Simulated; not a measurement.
**Run report: Y3B2C, geometry relaxation (part 1 of 2)**

The run: geometry relaxation of Y3B2C (6 atoms in the cell). Method and program: DFT PBE, scalar-relativistic, plane waves, PAW, no spin polarisation.

The structure was made by a generator, so it may or may not be a known phase. Figures and captions count atoms from 1; the log counts them from 0 in places.

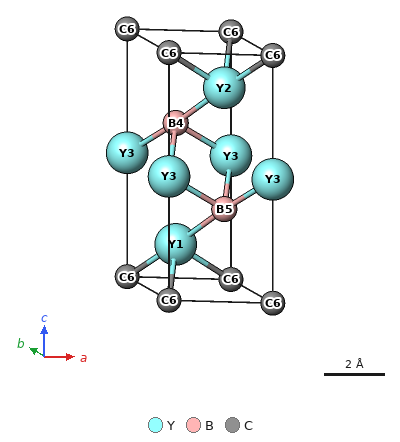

Figure 1. The starting structure (ball-and-stick view of the cell of the calculation, seen slightly off an axis; atoms are numbered from 1 in the order of the input). An atom can appear more than once, as a periodic image.

The input:
```yaml
crystal:
  lattice:
    - [3.50120106, 0.0, 0.0]
    - [-1.75060053, 3.03212906, 0.0]
    - [0.0, 0.0, 8.57012824]
  atoms:
    - { symbol: "Y", position: [0.33333333, 0.66666667, 0.16590221] }
    - { symbol: "Y", position: [0.66666667, 0.33333333, 0.83409779] }
    - { symbol: "Y", position: [0.0, 0.0, 0.5] }
    - { symbol: B, position: [0.33333333, 0.66666667, 0.6559943] }
    - { symbol: B, position: [0.66666667, 0.33333333, 0.3440057] }
    - { symbol: C, position: [0.0, 0.0, 0.0] }
basis:
  ecutwfc: 420
kpoints:
  mp_grid: { grid: [6, 6, 2] }
hamiltonian:
  xc: pbe
scf:
  occupations: { method: gaussian, width: 0.1 }
  lower_state_search: "off"
output:
  forces: true
  stress: true
  eigenvalues: true
relax:
  adjacent_minimum: "off"
  f_tol: 0.04
  max_steps: 70
  cell: { stress_tol: 0.4 }
```

Hardware: 1 thread of Intel Xeon @ 2.70GHz, 189 GiB of memory available, shared host.

Command:
```bash
dft run input.yaml --threads 1 --pin off --max-ram 2560MiB --backend cpu --events-out ev --progress --plain --runs-dir out
```

What the program printed:
```
Engine: dft, x86_64-unknown-linux-gnu
Pseudopotentials: kind: paw
Pseudopotential: Y, paw, valence charge 11, recommended cutoff 420 eV (normal), Y.paw
Pseudopotential: B, paw, valence charge 3, recommended cutoff 420 eV (normal), B.paw
Pseudopotential: C, paw, valence charge 4, recommended cutoff 420 eV (normal), C.paw
Functional definition: PBE
  parameter kappa = 0.804
  parameter beta = 0.06672455060314922
  exchange = pbe_x(kappa = kappa, mu = beta*pi^2/3)
  correlation = pbe_c(beta = beta)
Crystal: 6 atoms, lattice volume = 90.981 Å³
Basis set: ecut = 420 eV, 1811 PW (Γ), exchange–correlation on 48×48×120 points (8 copies of the dense FFT grid, shifted against one another)
Bands: 28, of which v1, the nominal top of the filled ones, is band 22 counted from 1 (21 counted from 0)
Symmetry: 12 space group operations
Space group: P-3m1 (ITA 164), of the structure as read, at distance tolerance 4.5e-5 Å
k-points: 14 of 72
Non-local potential: Y, projectors of the file, l = 0: 3, l = 1: 2, l = 2: 2, l = 3: 1
Non-local potential: B, projectors of the file, l = 0: 2, l = 1: 2, l = 2: 1
Non-local potential: C, projectors of the file, l = 0: 2, l = 1: 2, l = 2: 1
PAW form: soft (Blöchl's): semilocal exchange-correlation on the pseudo side does not see the compensation charge
PAW one-centre angular grid: Y, 590 points (default); XC on 64 Gauss nodes
PAW one-centre angular grid: B, 110 points (default); XC on 64 Gauss nodes
PAW one-centre angular grid: C, 110 points (default); XC on 64 Gauss nodes
Initial density: superposition of atomic densities (neutral atoms: chi_scale 0, normalization atom), corrected by the library's trained network
Initial wavefunctions: pseudopotential atomic-orbital guess
Functional: x = pbe(κ = 0.804, μ = 0.2195149727645171), c = pbe(β = 0.06672455060314922)
SCF iter   1: F=—  HF=-12106.261867 eV  |F-HF|=—  |Δ(HF+E_count)|=         —  Δρ=5.83e-3  dr2=1.23e-1  ethr=1.77e-3  ⟨swp⟩=5.2  Hψ=1565  notcnv=0
preconditioner: auto → Kerker (q_TF=auto, 2.408 Å⁻¹)  [metal: Δε(μ)=0.047 eV  Ē_g=14.155 eV  σ=0.100 eV  W_gap=0.26  n_scr=24 (ndim 8)  ℏωp=23.7 eV  f_vac=0.000  D(μ)=5.75/eV (n_scr^D=50)]
SCF iter   2: F=—  HF=-12106.250962 eV  |F-HF|=—  |Δ(HF+E_count)|=   1.09e-2  Δρ=3.10e-3  dr2=3.35e-2  ethr=2.86e-4  ⟨swp⟩=1.0  Hψ=504  notcnv=0
SCF iter   3: F=—  HF=-12106.248528 eV  |F-HF|=—  |Δ(HF+E_count)|=   2.43e-3  Δρ=5.45e-4  dr2=4.01e-4  ethr=7.79e-5  ⟨swp⟩=1.1  Hψ=375  notcnv=0
SCF iter   4: F=—  HF=-12106.248483 eV  |F-HF|=—  |Δ(HF+E_count)|=   4.49e-5  Δρ=1.92e-4  dr2=4.22e-5  ethr=9.33e-7  ⟨swp⟩=2.1  Hψ=520  notcnv=0
SCF iter   5: F=—  HF=-12106.248480 eV  |F-HF|=—  |Δ(HF+E_count)|=   3.01e-6  Δρ=4.52e-5  dr2=1.66e-6  ethr=9.81e-8  ⟨swp⟩=2.1  Hψ=520  notcnv=0
SCF iter   6: F=-12106.248480 eV  HF=-12106.248480 eV  |F-HF|=1.85e-8  |Δ(HF+E_count)|=   5.18e-8  Δρ=8.50e-6  dr2=6.49e-8  ethr=2.33e-10  ⟨swp⟩=5.6  Hψ=1645  notcnv=0
SCF 1 converged in 6 iterations: F = -12106.248480 eV  dr2 = 6.49e-8
  greatest PAW one-centre occupation: 0.994 electrons in one spin orbital (limit 2), on the Y atom at site 2 (counted from 0), in its partial waves of l = 0
relax step   1: F+E_penalty+E_count = -12106.24847982 eV  Δ(F+E_penalty+E_count) = +0.000e0 eV  max|allowed force component| = 1.896e0 eV/Å  Δτ_max = 0.0000 Å  P = +24.688 GPa  Ω = 90.981 Å³  (6 SCF iters, dr2 threshold 1.00e-7 eV, accepted)
Crystal: 6 atoms, lattice volume = 104.682 Å³
Basis set: ecut = 420 eV, 2071 PW (Γ), exchange–correlation on 48×48×120 points (8 copies of the dense FFT grid, shifted against one another)
Initial density: handed on by an earlier stage of this run
Initial wavefunctions: those handed on with the density
SCF iter   1: F=—  HF=-12108.269085 eV  |F-HF|=—  |Δ(HF+E_count)|=         —  Δρ=2.82e-2  dr2=6.65e0  ethr=3.10e-3  ⟨swp⟩=8.1  Hψ=1744  notcnv=0
preconditioner: auto → Kerker (q_TF=auto, 2.352 Å⁻¹)  [metal: Δε(μ)=0.036 eV  Ē_g=14.288 eV  σ=0.100 eV  W_gap=0.20  n_scr=24 (ndim 8)  ℏωp=22.1 eV  f_vac=0.000  D(μ)=5.94/eV (n_scr^D=50)]
SCF iter   2: F=—  HF=-12107.856771 eV  |F-HF|=—  |Δ(HF+E_count)|=   4.12e-1  Δρ=1.44e-2  dr2=2.23e0  ethr=3.10e-3  ⟨swp⟩=1.9  Hψ=535  notcnv=0  defer=5
SCF iter   3: F=—  HF=-12107.655981 eV  |F-HF|=—  |Δ(HF+E_count)|=   2.01e-1  Δρ=3.60e-3  dr2=3.92e-2  ethr=3.10e-3  ⟨swp⟩=2.1  Hψ=471  notcnv=0  defer=7
SCF iter   4: F=—  HF=-12107.649556 eV  |F-HF|=—  |Δ(HF+E_count)|=   6.42e-3  Δρ=2.00e-3  dr2=9.55e-3  ethr=9.12e-5  ⟨swp⟩=2.1  Hψ=643  notcnv=0  defer=15
SCF iter   5: F=—  HF=-12107.648493 eV  |F-HF|=—  |Δ(HF+E_count)|=   1.06e-3  Δρ=4.51e-4  dr2=2.51e-4  ethr=2.22e-5  ⟨swp⟩=2.0  Hψ=486  notcnv=0  defer=15
SCF iter   6: F=—  HF=-12107.648507 eV  |F-HF|=—  |Δ(HF+E_count)|=   1.45e-5  Δρ=8.15e-5  dr2=2.49e-5  ethr=5.84e-7  ⟨swp⟩=2.0  Hψ=481  notcnv=0  defer=15
SCF iter   7: F=—  HF=-12107.648505 eV  |F-HF|=—  |Δ(HF+E_count)|=   1.73e-6  Δρ=2.66e-5  dr2=4.30e-6  ethr=5.80e-8  ⟨swp⟩=2.0  Hψ=502  notcnv=0  defer=15
SCF iter   8: F=-12107.648505 eV  HF=-12107.648505 eV  |F-HF|=5.70e-8  |Δ(HF+E_count)|=   2.29e-7  Δρ=5.51e-6  dr2=7.96e-8  ethr=1.40e-9  ⟨swp⟩=8.9  Hψ=1625  notcnv=0
SCF 2 converged in 8 iterations: F = -12107.648505 eV  dr2 = 7.96e-8
  greatest PAW one-centre occupation: 0.993 electrons in one spin orbital (limit 2), on the Y atom at site 2 (counted from 0), in its partial waves of l = 0
relax step   2: F+E_penalty+E_count = -12107.64850516 eV  Δ(F+E_penalty+E_count) = -1.400e0 eV  max|allowed force component| = 4.668e-1 eV/Å  Δτ_max = 0.1400 Å  P = +4.313 GPa  Ω = 104.682 Å³  energy of the carried Pulay correction = -7.525e-3 eV  (8 SCF iters, dr2 threshold 6.00e-7 eV, accepted)
Crystal: 6 atoms, lattice volume = 108.254 Å³
Basis set: ecut = 420 eV, 2047 PW (Γ), exchange–correlation on 48×48×120 points (8 copies of the dense FFT grid, shifted against one another)
iter 1 solved again at ethr=4.38e-4 eV; its pass at ethr=3.10e-3 eV (dr2=1.88e-1 eV) is discarded
SCF iter   1: F=—  HF=-12107.819885 eV  |F-HF|=—  |Δ(HF+E_count)|=         —  Δρ=4.91e-3  dr2=1.89e-1  ethr=4.38e-4  ⟨swp⟩=1.0  Hψ=2239  notcnv=0
preconditioner: auto → Resta (q_TF=auto, 2.339 Å⁻¹)  ε∞=3.4  [insulator: Δε(μ)=0.114 eV  Ē_g=14.146 eV  σ=0.100 eV  W_gap=0.54  n_scr=24 (ndim 8)  ℏωp=21.7 eV  f_vac=0.000  D(μ)=4.28/eV (n_scr^D=38)  ε∞_Penn≈3.4]
SCF iter   2: F=—  HF=-12107.804487 eV  |F-HF|=—  |Δ(HF+E_count)|=   1.54e-2  Δρ=1.82e-3  dr2=2.71e-3  ethr=4.38e-4  ⟨swp⟩=1.1  Hψ=393  notcnv=0
SCF iter   3: F=—  HF=-12107.804351 eV  |F-HF|=—  |Δ(HF+E_count)|=   1.37e-4  Δρ=9.58e-4  dr2=8.51e-4  ethr=6.30e-6  ⟨swp⟩=2.1  Hψ=543  notcnv=0
SCF iter   4: F=—  HF=-12107.804448 eV  |F-HF|=—  |Δ(HF+E_count)|=   9.72e-5  Δρ=1.27e-4  dr2=1.83e-5  ethr=1.98e-6  ⟨swp⟩=2.0  Hψ=500  notcnv=0
SCF iter   5: F=—  HF=-12107.804519 eV  |F-HF|=—  |Δ(HF+E_count)|=   7.08e-5  Δρ=3.09e-5  dr2=2.26e-6  ethr=4.25e-8  ⟨swp⟩=2.0  Hψ=522  notcnv=0
SCF iter   6: F=-12107.804519 eV  HF=-12107.804519 eV  |F-HF|=3.21e-9  |Δ(HF+E_count)|=   3.29e-7  Δρ=6.25e-6  dr2=3.15e-8  ethr=1.40e-9  ⟨swp⟩=7.4  Hψ=1589  notcnv=0
SCF 3 converged in 6 iterations: F = -12107.804519 eV  dr2 = 3.15e-8
relax step   3: F+E_penalty+E_count = -12107.80451853 eV  Δ(F+E_penalty+E_count) = -1.560e-1 eV  max|allowed force component| = 3.134e-1 eV/Å  Δτ_max = 0.0317 Å  P = +0.577 GPa  Ω = 108.254 Å³  energy of the carried Pulay correction = -9.318e-3 eV  (6 SCF iters, dr2 threshold 6.00e-7 eV, accepted)
Crystal: 6 atoms, lattice volume = 109.502 Å³
Basis set: ecut = 420 eV, 2085 PW (Γ), exchange–correlation on 48×48×120 points (8 copies of the dense FFT grid, shifted against one another)
iter 1 solved again at ethr=1.08e-3 eV; its pass at ethr=3.10e-3 eV (dr2=4.63e-1 eV) is discarded
SCF iter   1: F=—  HF=-12107.870678 eV  |F-HF|=—  |Δ(HF+E_count)|=         —  Δρ=7.27e-3  dr2=4.67e-1  ethr=1.08e-3  ⟨swp⟩=1.1  Hψ=2200  notcnv=0
preconditioner: auto → Kerker (q_TF=auto, 2.335 Å⁻¹)  [metal: Δε(μ)=0.038 eV  Ē_g=14.150 eV  σ=0.100 eV  W_gap=0.21  n_scr=24 (ndim 8)  ℏωp=21.6 eV  f_vac=0.000  D(μ)=7.05/eV (n_scr^D=64)]
SCF iter   2: F=—  HF=-12107.847602 eV  |F-HF|=—  |Δ(HF+E_count)|=   2.31e-2  Δρ=3.54e-3  dr2=1.56e-1  ethr=1.08e-3  ⟨swp⟩=1.0  Hψ=392  notcnv=0
SCF iter   3: F=—  HF=-12107.835623 eV  |F-HF|=—  |Δ(HF+E_count)|=   1.20e-2  Δρ=5.23e-4  dr2=2.77e-3  ethr=3.63e-4  ⟨swp⟩=1.0  Hψ=392  notcnv=0
SCF iter   4: F=—  HF=-12107.835235 eV  |F-HF|=—  |Δ(HF+E_count)|=   3.88e-4  Δρ=2.00e-4  dr2=1.48e-4  ethr=6.43e-6  ⟨swp⟩=1.0  Hψ=480  notcnv=0
SCF iter   5: F=—  HF=-12107.835195 eV  |F-HF|=—  |Δ(HF+E_count)|=   4.05e-5  Δρ=5.47e-5  dr2=4.15e-6  ethr=3.43e-7  ⟨swp⟩=2.0  Hψ=506  notcnv=0
SCF iter   6: F=-12107.835194 eV  HF=-12107.835194 eV  |F-HF|=1.06e-7  |Δ(HF+E_count)|=   4.63e-7  Δρ=1.32e-5  dr2=3.22e-7  ethr=1.40e-9  ⟨swp⟩=8.9  Hψ=1737  notcnv=0
SCF 4 converged in 6 iterations: F = -12107.835194 eV  dr2 = 3.22e-7
relax step   4: F+E_penalty+E_count = -12107.83519410 eV  Δ(F+E_penalty+E_count) = -3.068e-2 eV  max|allowed force component| = 7.466e-2 eV/Å  Δτ_max = 0.0469 Å  P = -0.303 GPa  Ω = 109.502 Å³  energy of the carried Pulay correction = -9.929e-3 eV  (6 SCF iters, dr2 threshold 6.00e-7 eV, accepted)
Crystal: 6 atoms, lattice volume = 109.209 Å³
Basis set: ecut = 420 eV, 2083 PW (Γ), exchange–correlation on 48×48×120 points (8 copies of the dense FFT grid, shifted against one another)
iter 1 solved again at ethr=1.68e-5 eV; its pass at ethr=3.10e-3 eV (dr2=7.22e-3 eV) is discarded
SCF iter   1: F=—  HF=-12107.837193 eV  |F-HF|=—  |Δ(HF+E_count)|=         —  Δρ=1.15e-3  dr2=7.13e-3  ethr=1.68e-5  ⟨swp⟩=1.1  Hψ=1738  notcnv=0
preconditioner: auto → Kerker (q_TF=auto, 2.336 Å⁻¹)  [metal: Δε(μ)=0.079 eV  Ē_g=14.113 eV  σ=0.100 eV  W_gap=0.41  n_scr=24 (ndim 8)  ℏωp=21.6 eV  f_vac=0.000  D(μ)=5.13/eV (n_scr^D=50)]
SCF iter   2: F=—  HF=-12107.836768 eV  |F-HF|=—  |Δ(HF+E_count)|=   4.25e-4  Δρ=5.23e-4  dr2=1.93e-3  ethr=1.66e-5  ⟨swp⟩=1.0  Hψ=392  notcnv=0
SCF iter   3: F=—  HF=-12107.836600 eV  |F-HF|=—  |Δ(HF+E_count)|=   1.68e-4  Δρ=6.37e-5  dr2=4.21e-5  ethr=4.49e-6  ⟨swp⟩=1.0  Hψ=392  notcnv=0
SCF iter   4: F=—  HF=-12107.836584 eV  |F-HF|=—  |Δ(HF+E_count)|=   1.58e-5  Δρ=2.27e-5  dr2=1.59e-6  ethr=9.78e-8  ⟨swp⟩=1.2  Hψ=396  notcnv=0
iter 5 did not close the SCF: its close was put off for the readings that it lacked (scf_convergence_deferred on its scf_iter line)
SCF iter   5: F=-12107.836584 eV  HF=-12107.836584 eV  |F-HF|=4.86e-8  |Δ(HF+E_count)|=   1.55e-7  Δρ=7.88e-6  dr2=1.02e-7  ethr=3.71e-9  ⟨swp⟩=2.0  Hψ=480  notcnv=0
SCF iter   6: F=-12107.836584 eV  HF=-12107.836584 eV  |F-HF|=6.53e-10  |Δ(HF+E_count)|=   9.57e-9  Δρ=1.45e-6  dr2=3.25e-9  ethr=2.38e-10  ⟨swp⟩=2.4  Hψ=1172  notcnv=0
the search or the solves at the SCF's close seem to have found levels that the self-consistency loop had missed (the run counts 1). By its estimate they hold under 1e-12 electrons; where the run keeps them, the occupations were computed again with them
SCF 5 converged in 6 iterations: F = -12107.836584 eV  dr2 = 3.25e-9
relax step   5: F+E_penalty+E_count = -12107.83658424 eV  Δ(F+E_penalty+E_count) = -1.390e-3 eV  max|allowed force component| = 3.836e-2 eV/Å  Δτ_max = 0.0053 Å  P = -0.097 GPa  Ω = 109.209 Å³  energy of the carried Pulay correction = -9.786e-3 eV  (6 SCF iters, dr2 threshold 4.81e-7 eV, accepted)
Basis set: ecut = 420 eV, 2083 PW (Γ), exchange–correlation on 50×50×128 points (8 copies of the dense FFT grid, shifted against one another)
Initial wavefunctions: pseudopotential atomic-orbital guess (no wavefunctions were taken with the density)
iter 1 solved again at ethr=3.35e-7 eV; its pass at ethr=3.10e-3 eV (dr2=1.44e-4 eV) is discarded
SCF iter   1: F=—  HF=-12107.860461 eV  |F-HF|=—  |Δ(HF+E_count)|=         —  Δρ=5.89e-4  dr2=1.26e-4  ethr=3.35e-7  ⟨swp⟩=3.5  Hψ=2645  notcnv=0
preconditioner: auto → Kerker (q_TF=auto, 2.336 Å⁻¹)  [metal: Δε(μ)=0.071 eV  Ē_g=14.117 eV  σ=0.100 eV  W_gap=0.37  n_scr=24 (ndim 8)  ℏωp=21.6 eV  f_vac=0.000  D(μ)=5.30/eV (n_scr^D=50)]
SCF iter   2: F=—  HF=-12107.860610 eV  |F-HF|=—  |Δ(HF+E_count)|=   1.49e-4  Δρ=3.03e-4  dr2=2.03e-5  ethr=2.93e-7  ⟨swp⟩=2.0  Hψ=510  notcnv=0
SCF iter   3: F=—  HF=-12107.860685 eV  |F-HF|=—  |Δ(HF+E_count)|=   7.56e-5  Δρ=4.75e-5  dr2=5.68e-7  ethr=4.71e-8  ⟨swp⟩=2.0  Hψ=523  notcnv=0
SCF iter   4: F=—  HF=-12107.860687 eV  |F-HF|=—  |Δ(HF+E_count)|=   1.68e-6  Δρ=2.06e-6  dr2=9.91e-9  ethr=1.32e-9  ⟨swp⟩=2.0  Hψ=524  notcnv=0
iter 5 did not close the SCF: its close was put off for the readings that it lacked (scf_convergence_deferred on its scf_iter line)
SCF iter   5: F=-12107.860687 eV  HF=-12107.860687 eV  |F-HF|=8.57e-10  |Δ(HF+E_count)|=  7.28e-10  Δρ=5.45e-7  dr2=1.04e-9  ethr=2.30e-11  ⟨swp⟩=2.0  Hψ=522  notcnv=0
SCF iter   6: F=-12107.860687 eV  HF=-12107.860687 eV  |F-HF|=4.18e-11  |Δ(HF+E_count)|=  5.64e-11  Δρ=1.16e-7  dr2=5.30e-11  ethr=2.43e-12  ⟨swp⟩=2.1  Hψ=1128  notcnv=0
SCF 6 converged in 6 iterations: F = -12107.860687 eV  dr2 = 5.30e-11
relax step   6: F+E_penalty+E_count = -12107.86068683 eV  Δ(F+E_penalty+E_count) = -2.410e-2 eV  max|allowed force component| = 3.718e-2 eV/Å  Δτ_max = 0.0000 Å  P = +0.142 GPa  Ω = 109.209 Å³  stress off target by 2.28e-1 GPa  SCF on the basis re-selected at this cell (its energy is not comparable with the rows above)  (6 SCF iters)
```

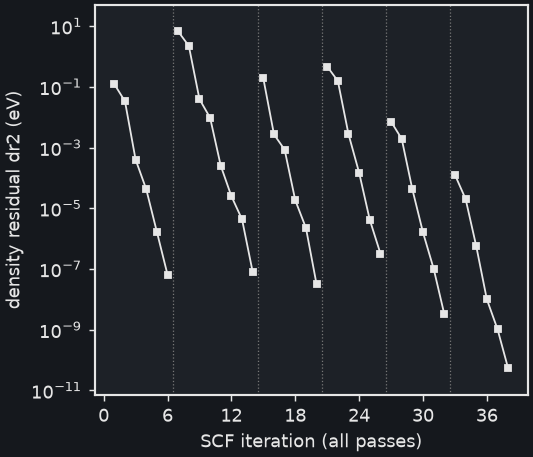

Figure 2. Convergence of the self-consistent field: density residual dr2 against the SCF iteration. The dotted lines part the SCF passes of the relaxation: geometry steps, rejected trials and re-solves on a re-selected basis. The 6 passes take 6 to 8 iterations each, 38 in all.

Run time: the PBE cell relaxation behind this (6 atoms in its input) took 13 s of wall time on one thread of Intel Xeon at 2.7 GHz. The machine was shared with other jobs. The program was a development build.
